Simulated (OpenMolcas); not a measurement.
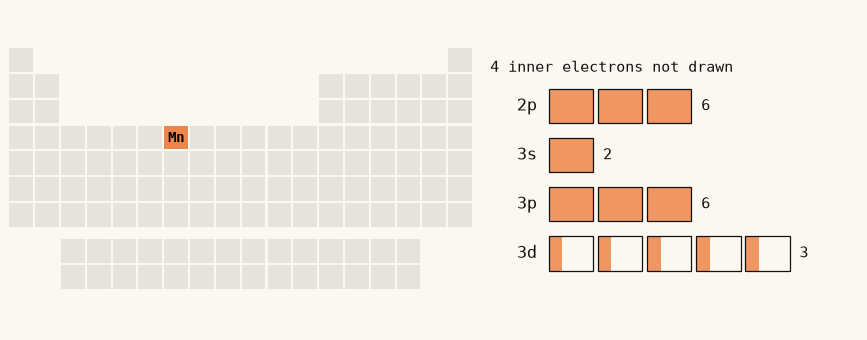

**Figure 1.** Left, the place of manganese in the periodic table; right, the outer shells of the leading configuration of the lowest level: a box for each of the 2l + 1 orbitals, shaded by the share of the shell that is filled, with the electron count at the right.

Run report: Mn⁴⁺, multiconfigurational calculation

Mn⁴⁺, among 4 point charges of −2.5 e at 2.17 Å, tetrahedron (Td), whose field is part of the energies. Computed at this level: state-averaged SS-CASPT2, IPEA shift 0.25, imaginary shift 0.1 hartree, closed shells 3s 3p correlated, active space 3 electrons in the shell 3d, basis ANO-RCC-VDZP, DKH2 scalar Hamiltonian, spin-orbit coupling by RASSI with atomic mean-field integrals (OpenMolcas).

### The input
```
&GATEWAY
Coord
1

Mn 0.0 0.0 0.0
Basis=ANO-RCC-VDZP
Group=NoSym
NoMove
AngMom=0.0 0.0 0.0
AMFI
XField
4 Angstrom 0
1.252850 1.252850 1.252850 -2.500000
1.252850 -1.252850 -1.252850 -2.500000
-1.252850 1.252850 -1.252850 -2.500000
-1.252850 -1.252850 1.252850 -2.500000
&SEWARD
&RASSCF
FileOrb=start.orb
Symmetry=1
Spin=4
nActEl=3 0 0
Inactive=9
Ras2=5
CIRoot=10 10 1
SDav=10
CIMx=300
Iter=120 100
PrWF=0.3
OrbListing=Nothing
MaxOrb=0
>>> COPY $Project.JobIph JOB001
&RASSCF
FileOrb=start.orb
Symmetry=1
Spin=2
nActEl=3 0 0
Inactive=9
Ras2=5
CIRoot=40 40 1
SDav=40
CIMx=300
Iter=120 100
PrWF=0.3
OrbListing=Nothing
MaxOrb=0
>>> COPY $Project.JobIph JOB002
&RASSI
NrOfJobIphs=2 10 40
1 2 3 4 5 6 7 8 9 10
1 2 3 4 5 6 7 8 9 10 11 12 13 14 15 16 17 18 19 20 21 22 23 24 25 26 27
28 29 30 31 32 33 34 35 36 37 38 39 40
IphNames
JOB001
JOB002
EJob
SpinOrbit
DIPRint=1.0
SOCoupling=1000.0
Subsets=2
Property=9
'ANGMOM' 1 'ANGMOM' 2 'ANGMOM' 3 'MLTPL  1' 1 'MLTPL  1' 2 'MLTPL  1' 3
'AMFI' 1 'AMFI' 2 'AMFI' 3
SOProperty=3
'ANGMOM' 1 'ANGMOM' 2 'ANGMOM' 3
>>> COPY JOB001 $Project.JobIph
&CASPT2
Multistate=10 1 2 3 4 5 6 7 8 9 10
NoMult
Frozen=5
IPEA=0.25
Imaginary=0.1
MaxIter=60
WThr=0.0 0.3 0.05
PrWF=0.5
NoMix
>>> COPY JOB002 $Project.JobIph
&CASPT2
Multistate=40 1 2 3 4 5 6 7 8 9 10 11 12 13 14 15 16 17 18 19 20 21 22
23 24 25 26 27 28 29 30 31 32 33 34 35 36 37 38 39 40
NoMult
Frozen=5
IPEA=0.25
Imaginary=0.1
MaxIter=60
WThr=0.0 0.3 0.05
PrWF=0.5
NoMix
```

The file start.orb holds starting orbitals from an earlier step. A driver script formed the levels outside the program, from RASSI's spin-orbit matrix and the CASPT2 energies (for multi-state variants, the effective Hamiltonian), averaged over the components of each term or state. The log and the time are those of the CASPT2 step.

Run as:
```bash
OMP_NUM_THREADS=1 MOLCAS_MEM=1689 MOLCAS_PROJECT=a pymolcas a.inp > a.log  # once for each step of the input, in one work folder
```

### The program's output (extracts)
```
--- CASPT2 ---
Orbital specifications:
      -----------------------

      Symmetry species                           1
                                                 a
      Frozen orbitals                            5
      Inactive orbitals                          4
      Active orbitals                            5
      Secondary orbitals                        20
      Deleted orbitals                           0
      Number of basis functions                 34
Type of calculation                        SS-CASPT2
      Fock operator                              state-specific
      IPEA shift                                 0.25
      Real shift                                 0.00
      Imaginary shift                            0.10
      The input orbitals will be transformed to quasi-canonical
Reference energy:       -1163.3108508255
      E2 (Non-variational):      -0.2279134615
      Shift correction:          -0.0000527239
      E2 (Variational):          -0.2279661854
      Total energy:           -1163.5388170109
      Residual norm:              0.0000001904
      Reference weight:           0.96779
      Contributions to the CASPT2 correlation energy
      Active & Virtual Only:         -0.0115777064
      One Inactive Excited:          -0.0996873983
      Two Inactive Excited:          -0.1166483567
Reference energy:       -1163.3108508255
      E2 (Non-variational):      -0.2283319858
      Shift correction:          -0.0000531492
      E2 (Variational):          -0.2283851350
      Total energy:           -1163.5392359605
      Residual norm:              0.0000002083
      Reference weight:           0.96765
      Contributions to the CASPT2 correlation energy
      Active & Virtual Only:         -0.0116225291
      One Inactive Excited:          -0.0999022773
      Two Inactive Excited:          -0.1168071794
::    CASPT2 Root  1     Total energy:  -1163.53881701
::    CASPT2 Root  2     Total energy:  -1163.53923596
::    CASPT2 Root  3     Total energy:  -1163.53831763
::    CASPT2 Root  4     Total energy:  -1163.53685575
::    CASPT2 Root  5     Total energy:  -1163.53508534
::    CASPT2 Root  6     Total energy:  -1163.53664733
::    CASPT2 Root  7     Total energy:  -1163.53019202
::    CASPT2 Root  8     Total energy:  -1163.46041671
::    CASPT2 Root  9     Total energy:  -1163.46046803
::    CASPT2 Root 10     Total energy:  -1163.46020984
--- CASPT2 ---
Orbital specifications:
      -----------------------

      Symmetry species                           1
                                                 a
      Frozen orbitals                            5
      Inactive orbitals                          4
      Active orbitals                            5
      Secondary orbitals                        20
      Deleted orbitals                           0
      Number of basis functions                 34
Type of calculation                        SS-CASPT2
      Fock operator                              state-specific
      IPEA shift                                 0.25
      Real shift                                 0.00
      Imaginary shift                            0.10
      The input orbitals will be transformed to quasi-canonical
Reference energy:       -1163.2164152228
      E2 (Non-variational):      -0.2387833014
      Shift correction:          -0.0000630962
      E2 (Variational):          -0.2388463976
      Total energy:           -1163.4552616204
      Residual norm:              0.0000001797
      Reference weight:           0.96486
      Contributions to the CASPT2 correlation energy
      Active & Virtual Only:         -0.0138277023
      One Inactive Excited:          -0.1053506862
      Two Inactive Excited:          -0.1196049129
Reference energy:       -1163.2164152228
      E2 (Non-variational):      -0.2387763442
      Shift correction:          -0.0000630142
      E2 (Variational):          -0.2388393584
      Total energy:           -1163.4552545812
      Residual norm:              0.0000001729
      Reference weight:           0.96486
      Contributions to the CASPT2 correlation energy
      Active & Virtual Only:         -0.0138067440
      One Inactive Excited:          -0.1053523050
      Two Inactive Excited:          -0.1196172952
::    CASPT2 Root  1     Total energy:  -1163.45526162
::    CASPT2 Root  2     Total energy:  -1163.45525458
::    CASPT2 Root  3     Total energy:  -1163.45525593
::    CASPT2 Root  4     Total energy:  -1163.45454485
::    CASPT2 Root  5     Total energy:  -1163.45453610
::    CASPT2 Root  6     Total energy:  -1163.45399650
::    CASPT2 Root  7     Total energy:  -1163.45394015
::    CASPT2 Root  8     Total energy:  -1163.45388928
::    CASPT2 Root  9     Total energy:  -1163.45367412
::    CASPT2 Root 10     Total energy:  -1163.42757616
::    CASPT2 Root 11     Total energy:  -1163.42753458
::    CASPT2 Root 12     Total energy:  -1163.42752656
::    CASPT2 Root 13     Total energy:  -1163.42036570
::    CASPT2 Root 14     Total energy:  -1163.42051003
::    CASPT2 Root 15     Total energy:  -1163.42061155
::    CASPT2 Root 16     Total energy:  -1163.42009223
::    CASPT2 Root 17     Total energy:  -1163.42041901
::    CASPT2 Root 18     Total energy:  -1163.42006002
::    CASPT2 Root 19     Total energy:  -1163.41996745
::    CASPT2 Root 20     Total energy:  -1163.42001290
::    CASPT2 Root 21     Total energy:  -1163.41895059
::    CASPT2 Root 22     Total energy:  -1163.41890647
::    CASPT2 Root 23     Total energy:  -1163.41889027
::    CASPT2 Root 24     Total energy:  -1163.42399238
::    CASPT2 Root 25     Total energy:  -1163.42398274
::    CASPT2 Root 26     Total energy:  -1163.42283919
::    CASPT2 Root 27     Total energy:  -1163.42283254
::    CASPT2 Root 28     Total energy:  -1163.42284669
::    CASPT2 Root 29     Total energy:  -1163.34605475
::    CASPT2 Root 30     Total energy:  -1163.34599815
```

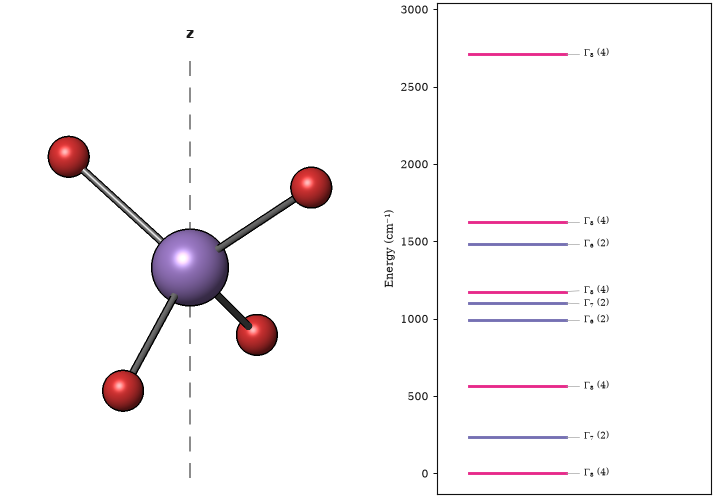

**Figure 2.** Mn⁴⁺ (3d³) among 4 point charges of −2.5 e at 2.17 Å, arranged as: tetrahedron (Td), with its levels. Labels give the representation in O, Td, D4 or D3 as the site allows (double group for half-integer spin) where it could be assigned and, in brackets, the degeneracy; spin-free states, where drawn, share the zero of the spin-orbit levels. The ground level is Γ₈, 4-fold degenerate, 100 % from states of spin multiplicity 4. The next level lies at 238 cm⁻¹ (Γ₇).

### Summary

| quantity | value |
| --- | --- |
| outcome | converged; degenerate states are split by up to 389 cm⁻¹ |
| energy of the lowest spin-free term | −1163.53879 hartree |
| energy of the lowest spin-orbit level | −1163.54173 hartree |
| CASPT2 correlation energy | −0.2279 hartree |
| largest spread among components of a term | 388.6 cm⁻¹ |
| lowest reference weight | 0.960 |
| hardware | 1 thread of Arm Neoverse V1, 24 GiB of memory available, shared host |
| wall time | 4.4 s |

### Notes

The components of ⁴T2, which symmetry makes degenerate, are split by 389 cm⁻¹ in CASPT2, and those of 4 more by over 50 cm⁻¹. This is an artefact; the levels of such states rest on averages and are uncertain by about as much. Limits: point charges lack covalency, field too small at true ligand charges.
